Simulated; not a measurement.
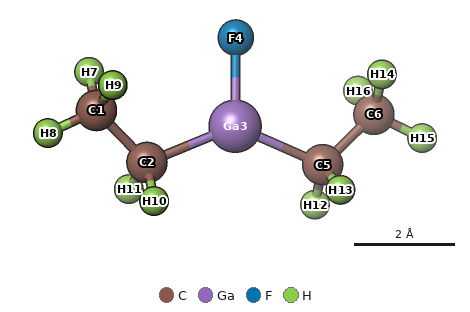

Fig. 1: The starting structure (ball-and-stick view, seen at a tilt; atoms are numbered from 1 in the order of the input). Sticks mark near contacts. Bond lengths as drawn: C–C 1.52 Å, C–Ga 1.97 Å, C–H 1.09 to 1.10 Å and F–Ga 1.78 Å.

# Molecular dynamics, with input and output: C4H10FGa (part 1 of 4)

System: C4H10FGa.
Method: RKS BLYP-d4/6-31G*.

The geometry comes from this level: PBE0-D4/def2-TZVP. Figures and captions count atoms from 1; the log counts them from 0 in places.

### What the program printed
```
Functional definition: BLYP
  name "BLYP"
  cite "Becke, Phys. Rev. A 38, 3098 (1988) doi:10.1103/PhysRevA.38.3098"
  cite "Lee, Yang & Parr, Phys. Rev. B 37, 785 (1988) doi:10.1103/PhysRevB.37.785"
  parameter beta = 0.0042
  parameter a = 0.04918
  parameter b = 0.132
  parameter c = 0.2533
  parameter d = 0.349
  exchange = b88_x(beta = beta)
  correlation = lyp_c(a = a, b = b, c = c, d = d)
1632 factors; their error is unknown
mean field evaluation 1: about -59378.6254 eV, gradient 9.6e1 eV
mean field evaluation 2: about -59332.1388 eV, gradient 1.8e2 eV
mean field evaluation 4: about -59398.6049 eV, gradient 1.0e1 eV
mean field evaluation 8: about -59398.7855 eV, gradient 2.1e-1 eV
mean field evaluation 16: about -59398.6963 eV, gradient 4.7e-4 eV
mean field -59398.69629267 eV, -2182.8618268733 hartree, gradient 8.9e-6 eV, S^2 0.000000; 0 other end points of the search recorded, 0 dependent functions left out
the calculation of the forces begins
reference -59398.69671516 eV, -2182.8618423993 hartree; 37, 37 occupied and 93, 93 virtual orbitals, 1632 factors
md step     0: t =     0.00 fs  T =   500.0 K  F+E_penalty+E_count = -59399.37816357 eV  E_kin = 0.904820 eV  conserved = -59398.47334358 eV  (30 SCF iters)
these checks for a lower state are left out or cut short: starts, cluster_reference, orbital_swaps, neighbouring_geometries, increment
1632 factors; their error is unknown
mean field -59398.65901244 eV, -2182.8604568499 hartree, gradient 1.3e-5 eV, S^2 0.000000; 0 other end points of the search recorded, 0 dependent functions left out
the calculation of the forces begins
reference -59398.65943439 eV, -2182.8604723564 hartree; 37, 37 occupied and 93, 93 virtual orbitals, 1632 factors
md step     1: t =     0.50 fs  T =   479.8 K  F+E_penalty+E_count = -59399.34118461 eV  E_kin = 0.868343 eV  conserved = -59398.47284115 eV  (33 SCF iters, 3 dispersion substeps)
[... from here on the SCF iterations and repeated set-up lines of each step are left out, up to the last step ...]
md step     2: t =     1.00 fs  T =   442.6 K  F+E_penalty+E_count = -59399.27265466 eV  E_kin = 0.800959 eV  conserved = -59398.47169589 eV  (32 SCF iters, 3 dispersion substeps)
md step     3: t =     1.50 fs  T =   398.1 K  F+E_penalty+E_count = -59399.19071070 eV  E_kin = 0.720394 eV  conserved = -59398.47031683 eV  (32 SCF iters, 3 dispersion substeps)
md step     4: t =     2.00 fs  T =   357.7 K  F+E_penalty+E_count = -59399.11670755 eV  E_kin = 0.647373 eV  conserved = -59398.46933412 eV  (32 SCF iters, 3 dispersion substeps)
md step     5: t =     2.50 fs  T =   329.7 K  F+E_penalty+E_count = -59399.06579015 eV  E_kin = 0.596586 eV  conserved = -59398.46920376 eV  (32 SCF iters, 3 dispersion substeps)
md step     6: t =     3.00 fs  T =   315.1 K  F+E_penalty+E_count = -59399.04015954 eV  E_kin = 0.570290 eV  conserved = -59398.46986905 eV  (32 SCF iters, 3 dispersion substeps)
md step     7: t =     3.50 fs  T =   308.9 K  F+E_penalty+E_count = -59399.02981074 eV  E_kin = 0.558978 eV  conserved = -59398.47083285 eV  (32 SCF iters, 3 dispersion substeps)
md step     8: t =     4.00 fs  T =   302.9 K  F+E_penalty+E_count = -59399.01977193 eV  E_kin = 0.548217 eV  conserved = -59398.47155531 eV  (33 SCF iters, 3 dispersion substeps)
md step     9: t =     4.50 fs  T =   290.9 K  F+E_penalty+E_count = -59398.99824656 eV  E_kin = 0.526477 eV  conserved = -59398.47176954 eV  (33 SCF iters, 3 dispersion substeps)
md step    10: t =     5.00 fs  T =   270.5 K  F+E_penalty+E_count = -59398.96096172 eV  E_kin = 0.489450 eV  conserved = -59398.47151200 eV  (33 SCF iters, 3 dispersion substeps)
md step    11: t =     5.50 fs  T =   243.2 K  F+E_penalty+E_count = -59398.91100444 eV  E_kin = 0.440030 eV  conserved = -59398.47097492 eV  (33 SCF iters, 3 dispersion substeps)
md step    12: t =     6.00 fs  T =   213.2 K  F+E_penalty+E_count = -59398.85611900 eV  E_kin = 0.385759 eV  conserved = -59398.47035982 eV  (33 SCF iters, 3 dispersion substeps)
md step    13: t =     6.50 fs  T =   185.6 K  F+E_penalty+E_count = -59398.80563437 eV  E_kin = 0.335826 eV  conserved = -59398.46980827 eV  (33 SCF iters, 3 dispersion substeps)
md step    14: t =     7.00 fs  T =   165.1 K  F+E_penalty+E_count = -59398.76816969 eV  E_kin = 0.298774 eV  conserved = -59398.46939609 eV  (32 SCF iters, 3 dispersion substeps)
md step    15: t =     7.50 fs  T =   155.4 K  F+E_penalty+E_count = -59398.75029134 eV  E_kin = 0.281130 eV  conserved = -59398.46916124 eV  (32 SCF iters, 3 dispersion substeps)
md step    16: t =     8.00 fs  T =   158.4 K  F+E_penalty+E_count = -59398.75577288 eV  E_kin = 0.286638 eV  conserved = -59398.46913439 eV  (32 SCF iters, 3 dispersion substeps)
md step    17: t =     8.50 fs  T =   174.4 K  F+E_penalty+E_count = -59398.78503486 eV  E_kin = 0.315684 eV  conserved = -59398.46935051 eV  (32 SCF iters, 3 dispersion substeps)
md step    18: t =     9.00 fs  T =   201.6 K  F+E_penalty+E_count = -59398.83459222 eV  E_kin = 0.364754 eV  conserved = -59398.46983790 eV  (31 SCF iters, 3 dispersion substeps)
md step    19: t =     9.50 fs  T =   235.5 K  F+E_penalty+E_count = -59398.89671321 eV  E_kin = 0.426134 eV  conserved = -59398.47057906 eV  (32 SCF iters, 3 dispersion substeps)
md step    20: t =    10.00 fs  T =   269.9 K  F+E_penalty+E_count = -59398.95984335 eV  E_kin = 0.488372 eV  conserved = -59398.47147112 eV  (32 SCF iters, 3 dispersion substeps)
md step    21: t =    10.50 fs  T =   297.3 K  F+E_penalty+E_count = -59399.01037929 eV  E_kin = 0.538076 eV  conserved = -59398.47230352 eV  (32 SCF iters, 3 dispersion substeps)
md step    22: t =    11.00 fs  T =   311.3 K  F+E_penalty+E_count = -59399.03604063 eV  E_kin = 0.563254 eV  conserved = -59398.47278695 eV  (32 SCF iters, 3 dispersion substeps)
md step    23: t =    11.50 fs  T =   308.2 K  F+E_penalty+E_count = -59399.03031477 eV  E_kin = 0.557663 eV  conserved = -59398.47265143 eV  (32 SCF iters, 3 dispersion substeps)
md step    24: t =    12.00 fs  T =   289.9 K  F+E_penalty+E_count = -59398.99639127 eV  E_kin = 0.524577 eV  conserved = -59398.47181377 eV  (32 SCF iters, 3 dispersion substeps)
md step    25: t =    12.50 fs  T =   263.9 K  F+E_penalty+E_count = -59398.94805802 eV  E_kin = 0.477517 eV  conserved = -59398.47054085 eV  (32 SCF iters, 3 dispersion substeps)
md step    26: t =    13.00 fs  T =   240.9 K  F+E_penalty+E_count = -59398.90532763 eV  E_kin = 0.435899 eV  conserved = -59398.46942855 eV  (33 SCF iters, 3 dispersion substeps)
md step    27: t =    13.50 fs  T =   230.1 K  F+E_penalty+E_count = -59398.88539145 eV  E_kin = 0.416319 eV  conserved = -59398.46907221 eV  (33 SCF iters, 3 dispersion substeps)
md step    28: t =    14.00 fs  T =   234.4 K  F+E_penalty+E_count = -59398.89382881 eV  E_kin = 0.424202 eV  conserved = -59398.46962661 eV  (33 SCF iters, 3 dispersion substeps)
md step    29: t =    14.50 fs  T =   249.6 K  F+E_penalty+E_count = -59398.92231460 eV  E_kin = 0.451620 eV  conserved = -59398.47069507 eV  (33 SCF iters, 3 dispersion substeps)
md step    30: t =    15.00 fs  T =   266.7 K  F+E_penalty+E_count = -59398.95438126 eV  E_kin = 0.482712 eV  conserved = -59398.47166878 eV  (33 SCF iters, 3 dispersion substeps)
md step    31: t =    15.50 fs  T =   277.6 K  F+E_penalty+E_count = -59398.97448979 eV  E_kin = 0.502347 eV  conserved = -59398.47214283 eV  (33 SCF iters, 3 dispersion substeps)
md step    32: t =    16.00 fs  T =   277.6 K  F+E_penalty+E_count = -59398.97439695 eV  E_kin = 0.502345 eV  conserved = -59398.47205240 eV  (33 SCF iters, 3 dispersion substeps)
md step    33: t =    16.50 fs  T =   266.9 K  F+E_penalty+E_count = -59398.95453448 eV  E_kin = 0.482972 eV  conserved = -59398.47156256 eV  (32 SCF iters, 3 dispersion substeps)
md step    34: t =    17.00 fs  T =   249.2 K  F+E_penalty+E_count = -59398.92180255 eV  E_kin = 0.450906 eV  conserved = -59398.47089687 eV  (32 SCF iters, 3 dispersion substeps)
md step    35: t =    17.50 fs  T =   229.9 K  F+E_penalty+E_count = -59398.88621537 eV  E_kin = 0.415977 eV  conserved = -59398.47023884 eV  (32 SCF iters, 3 dispersion substeps)
md step    36: t =    18.00 fs  T =   214.6 K  F+E_penalty+E_count = -59398.85797302 eV  E_kin = 0.388264 eV  conserved = -59398.46970855 eV  (31 SCF iters, 3 dispersion substeps)
md step    37: t =    18.50 fs  T =   207.8 K  F+E_penalty+E_count = -59398.84543527 eV  E_kin = 0.376057 eV  conserved = -59398.46937852 eV  (32 SCF iters, 3 dispersion substeps)
md step    38: t =    19.00 fs  T =   212.5 K  F+E_penalty+E_count = -59398.85384175 eV  E_kin = 0.384547 eV  conserved = -59398.46929512 eV  (32 SCF iters, 3 dispersion substeps)
md step    39: t =    19.50 fs  T =   229.3 K  F+E_penalty+E_count = -59398.88448918 eV  E_kin = 0.414999 eV  conserved = -59398.46949004 eV  (32 SCF iters, 3 dispersion substeps)
md step    40: t =    20.00 fs  T =   256.5 K  F+E_penalty+E_count = -59398.93422402 eV  E_kin = 0.464252 eV  conserved = -59398.46997171 eV  (32 SCF iters, 3 dispersion substeps)
md step    41: t =    20.50 fs  T =   289.9 K  F+E_penalty+E_count = -59398.99537273 eV  E_kin = 0.524669 eV  conserved = -59398.47070386 eV  (32 SCF iters, 3 dispersion substeps)
md step    42: t =    21.00 fs  T =   323.2 K  F+E_penalty+E_count = -59399.05643909 eV  E_kin = 0.584862 eV  conserved = -59398.47157676 eV  (32 SCF iters, 3 dispersion substeps)
md step    43: t =    21.50 fs  T =   349.0 K  F+E_penalty+E_count = -59399.10397250 eV  E_kin = 0.631583 eV  conserved = -59398.47238952 eV  (32 SCF iters, 3 dispersion substeps)
md step    44: t =    22.00 fs  T =   360.8 K  F+E_penalty+E_count = -59399.12581409 eV  E_kin = 0.652945 eV  conserved = -59398.47286886 eV  (32 SCF iters, 3 dispersion substeps)
md step    45: t =    22.50 fs  T =   355.1 K  F+E_penalty+E_count = -59399.11533405 eV  E_kin = 0.642582 eV  conserved = -59398.47275208 eV  (32 SCF iters, 3 dispersion substeps)
md step    46: t =    23.00 fs  T =   333.4 K  F+E_penalty+E_count = -59399.07527117 eV  E_kin = 0.603320 eV  conserved = -59398.47195096 eV  (32 SCF iters, 3 dispersion substeps)
md step    47: t =    23.50 fs  T =   302.8 K  F+E_penalty+E_count = -59399.01875328 eV  E_kin = 0.548046 eV  conserved = -59398.47070731 eV  (32 SCF iters, 3 dispersion substeps)
md step    48: t =    24.00 fs  T =   273.9 K  F+E_penalty+E_count = -59398.96531377 eV  E_kin = 0.495734 eV  conserved = -59398.46958005 eV  (33 SCF iters, 3 dispersion substeps)
md step    49: t =    24.50 fs  T =   256.0 K  F+E_penalty+E_count = -59398.93237784 eV  E_kin = 0.463238 eV  conserved = -59398.46914023 eV  (33 SCF iters, 3 dispersion substeps)
these checks for a lower state are left out or cut short: starts, cluster_reference, orbital_swaps, neighbouring_geometries, increment
1632 factors; their error is unknown
mean field -59398.23948096 eV, -2182.8450393523 hartree, gradient 1.4e-5 eV, S^2 0.000000; 0 other end points of the search recorded, 0 dependent functions left out
the calculation of the forces begins
reference -59398.23990233 eV, -2182.8450548376 hartree; 37, 37 occupied and 93, 93 virtual orbitals, 1632 factors
1632 factors; their error is unknown
mean field evaluation 416: about -59398.3307 eV, gradient 3.8e-1 eV
mean field -59398.23948095 eV, -2182.8450393523 hartree, gradient 3.7e-5 eV, S^2 0.000000; 1 other end points of the search recorded, 0 dependent functions left out
the calculation of the forces begins
reference -59398.23990233 eV, -2182.8450548376 hartree; 37, 37 occupied and 93, 93 virtual orbitals, 1632 factors
md step    50: t =    25.00 fs  T =   252.7 K  F+E_penalty+E_count = -59398.92678339 eV  E_kin = 0.457221 eV  conserved = -59398.46956278 eV  (31 SCF iters, 3 dispersion substeps)
```

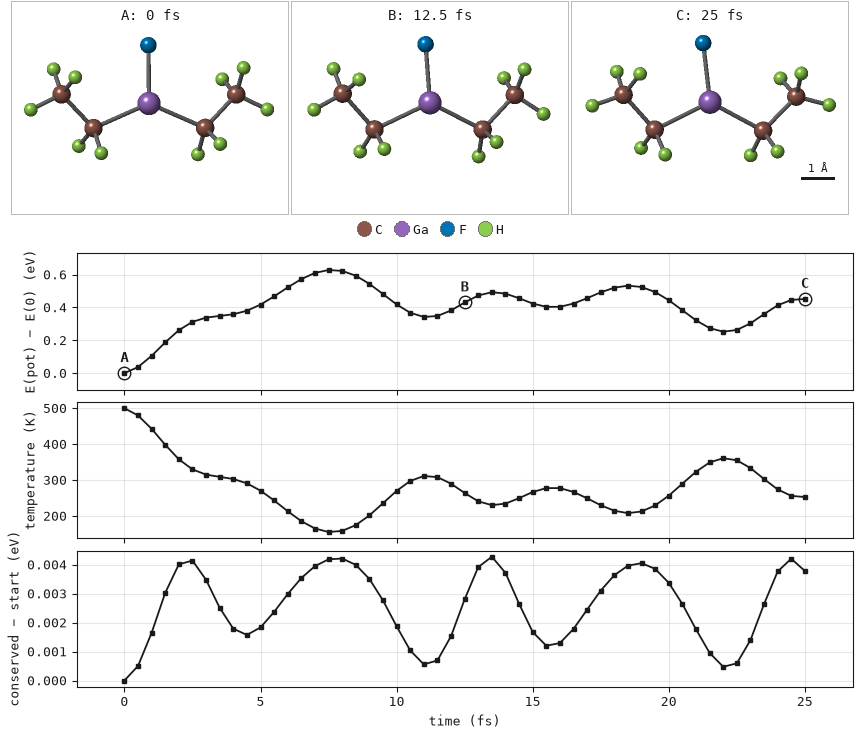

Fig. 2: Frames of the molecular dynamics (ball-and-stick, seen at a tilt) above the curves, on which the letters mark them. The trajectory kept here has 51 frames over 25 fs. The temperature starts at 500 K, ranges from 155 to 500 K and averages 269 K over the second half. The potential energy ends 0.451 eV above its first value. The conserved quantity stays within 0.0043 eV. After an unweighted best fit of the last frame on the first, the root-mean-square displacement is 0.15 Å.

```
Total energy: -59398.92720476 eV, -2182.8703127360 hartree
Atom 0 at    -1.272419     2.086054    -1.527253 Å, force     1.221645     1.110041     1.909417 eV/Å
Atom 1 at    -1.556831     1.001987    -0.497542 Å, force     0.621742     0.272516     0.605606 eV/Å
Atom 2 at     0.115234     0.013108    -0.046091 Å, force    -0.236141     0.680424    -0.665850 eV/Å
Atom 3 at     1.422698     0.513285    -1.203995 Å, force    -0.126479    -0.276120     0.400136 eV/Å
Atom 4 at     0.388373    -1.351835     1.312350 Å, force     0.443718    -0.463944     1.207309 eV/Å
Atom 5 at     1.813226    -1.975113     1.206261 Å, force     0.205519     1.719901    -0.806372 eV/Å
Atom 6 at    -0.854126     1.679399    -2.382296 Å, force     0.933895    -1.290710    -2.181037 eV/Å
Atom 7 at    -2.103865     2.659807    -1.868777 Å, force    -1.169202     0.804651     0.020810 eV/Å
Atom 8 at    -0.435794     2.772031    -1.182859 Å, force    -0.945459    -0.230222    -0.038785 eV/Å
Atom 9 at    -1.946392     1.354651     0.469392 Å, force    -0.086627     0.345458     0.055219 eV/Å
Atom 10 at    -2.275697     0.280031    -0.834167 Å, force    -0.724622    -0.735114    -0.479029 eV/Å
Atom 11 at    -0.460532    -2.021553     1.160996 Å, force    -0.134046    -0.683499    -0.190833 eV/Å
Atom 12 at     0.173130    -0.934551     2.329506 Å, force     0.297372     0.093353    -0.400405 eV/Å
Atom 13 at     2.492951    -1.078945     1.298420 Å, force    -0.031604    -0.760803    -0.310957 eV/Å
Atom 14 at     2.208783    -2.681672     1.922351 Å, force    -0.471386    -0.650108     0.759994 eV/Å
Atom 15 at     1.939745    -2.409061     0.196931 Å, force     0.201675     0.064176     0.114777 eV/Å
Dipole moment:    -0.322873    -0.195054     0.339449 e Å
```

### Trajectory as extended XYZ (Å, eV, eV/Å), 49 of the 51 frames kept, from step=0 to step=50
```
16
Properties=species:S:1:pos:R:3:forces:R:3 step=0 time_fs=0.0 energy=-59399.37816 temperature=500.0
C    -1.3004    2.1404   -1.5671    0.0634   0.1098  -0.1160
C    -1.5382    1.0370   -0.5424   -0.1639  -0.0355   0.0697
Ga    0.0715    0.0200   -0.0502   -0.1588  -0.0439   0.1177
F     1.4664    0.4194   -1.0786    0.4069   0.1164  -0.3004
C     0.5061   -1.3326    1.3096   -0.1111  -0.0460   0.1349
C     1.8767   -1.9793    1.1427    0.1563  -0.0457  -0.0484
H    -0.8640    1.7474   -2.4873    0.1173  -0.1245  -0.3172
H    -2.2327    2.6489   -1.8302   -0.3070   0.1822  -0.1008
H    -0.6081    2.8968   -1.1912    0.2170   0.2612   0.1335
H    -1.9769    1.4389    0.3775   -0.1052   0.1181   0.3097
H    -2.2708    0.3112   -0.9150   -0.1996  -0.2540  -0.1182
H    -0.2901   -2.0850    1.3031   -0.2639  -0.2232  -0.0360
H     0.4251   -0.8391    2.2854   -0.0268   0.1897   0.2852
H     2.6755   -1.2354    1.1485    0.2712   0.2342   0.0293
H     2.0809   -2.6952    1.9444    0.0853  -0.2454   0.2649
H     1.9562   -2.5158    0.1947    0.0189  -0.1934  -0.3078
16
Properties=species:S:1:pos:R:3:forces:R:3 step=1 time_fs=0.5 energy=-59399.34118 temperature=479.8
C    -1.2993    2.1376   -1.5671    0.2504   0.4250   0.6228
C    -1.5385    1.0326   -0.5420    0.0476   0.2273   0.1423
Ga    0.0729    0.0199   -0.0496   -0.2085  -0.0721   0.0833
F     1.4645    0.4211   -1.0810    0.4133   0.1214  -0.2942
C     0.5039   -1.3356    1.3066   -0.0851   0.2927   0.2772
C     1.8729   -1.9743    1.1401    0.3112  -0.0571   0.0642
H    -0.8688    1.7720   -2.4757    0.4288  -0.5088  -0.9486
H    -2.2231    2.6392   -1.8284   -0.6170   0.3946  -0.1347
H    -0.5965    2.8966   -1.1903   -0.0102   0.0966   0.0961
H    -1.9717    1.4441    0.3760   -0.0889   0.1210   0.3318
H    -2.2754    0.3192   -0.9019   -0.3846  -0.4718  -0.2473
H    -0.2913   -2.0798    1.3152   -0.3846  -0.3916  -0.0990
H     0.4169   -0.8337    2.2827    0.0405   0.1445   0.1791
H     2.6837   -1.2367    1.1709    0.1095   0.1578  -0.1132
H     2.0695   -2.6841    1.9434    0.1003  -0.3801   0.3878
H     1.9512   -2.5281    0.2022    0.0773  -0.0995  -0.3475
16
Properties=species:S:1:pos:R:3:forces:R:3 step=2 time_fs=1.0 energy=-59399.27266 temperature=442.6
C    -1.2982    2.1348   -1.5670    0.3999   0.7150   1.3344
C    -1.5387    1.0282   -0.5416    0.2273   0.4698   0.2160
Ga    0.0742    0.0198   -0.0489   -0.2570  -0.0996   0.0475
F     1.4627    0.4228   -1.0834    0.4179   0.1256  -0.2864
C     0.5017   -1.3385    1.3036   -0.0897   0.6070   0.4202
C     1.8691   -1.9693    1.1375    0.4934  -0.0966   0.1789
H    -0.8726    1.7955   -2.4664    0.7319  -0.8576  -1.5613
H    -2.2150    2.6305   -1.8270   -0.8912   0.5863  -0.1589
H    -0.5850    2.8967   -1.1890   -0.2300  -0.0592   0.0616
H    -1.9667    1.4495    0.3753   -0.0625   0.1122   0.3278
H    -2.2810    0.3262   -0.8894   -0.5447  -0.6558  -0.3554
H    -0.2934   -2.0755    1.3272   -0.4742  -0.5280  -0.1552
H     0.4088   -0.8280    2.2804    0.1074   0.0914   0.0640
H     2.6921   -1.2376    1.1931   -0.0686   0.0673  -0.2567
H     2.0584   -2.6739    1.9434    0.1085  -0.4855   0.4781
H     1.9463   -2.5406    0.2089    0.1315   0.0079  -0.3544
16
Properties=species:S:1:pos:R:3:forces:R:3 step=3 time_fs=1.5 energy=-59399.19071 temperature=398.1
C    -1.2970    2.1321   -1.5666    0.5148   0.9474   1.8994
C    -1.5389    1.0239   -0.5412    0.3519   0.6707   0.2811
Ga    0.0756    0.0197   -0.0483   -0.3039  -0.1263   0.0101
F     1.4610    0.4246   -1.0859    0.4210   0.1288  -0.2771
C     0.4995   -1.3412    1.3007   -0.1356   0.8772   0.5556
C     1.8655   -1.9643    1.1350    0.6895  -0.1809   0.3050
H    -0.8746    1.8169   -2.4608    0.9746  -1.1299  -2.0502
H    -2.2090    2.6231   -1.8260   -1.0945   0.7368  -0.1666
H    -0.5740    2.8965   -1.1877   -0.4281  -0.1940   0.0350
H    -1.9618    1.4552    0.3754   -0.0282   0.0911   0.2996
H    -2.2878    0.3316   -0.8778   -0.6555  -0.7846  -0.4324
H    -0.2966   -2.0725    1.3387   -0.5189  -0.6194  -0.2056
H     0.4010   -0.8220    2.2782    0.1717   0.0349  -0.0497
H     2.7004   -1.2383    1.2146   -0.2487  -0.0248  -0.3982
H     2.0476   -2.6649    1.9445    0.1095  -0.5532   0.5256
H     1.9417   -2.5531    0.2147    0.1804   0.1261  -0.3318
```

Timing: the run behind this (16 atoms in its input) took 1.7 min on 4 threads of Arm Neoverse V2. The command was `dft run in.yaml --threads 4 --pin off --events-out ev --progress --plain --max-ram 11315MiB`. The host was shared with other jobs. The program was a development build.
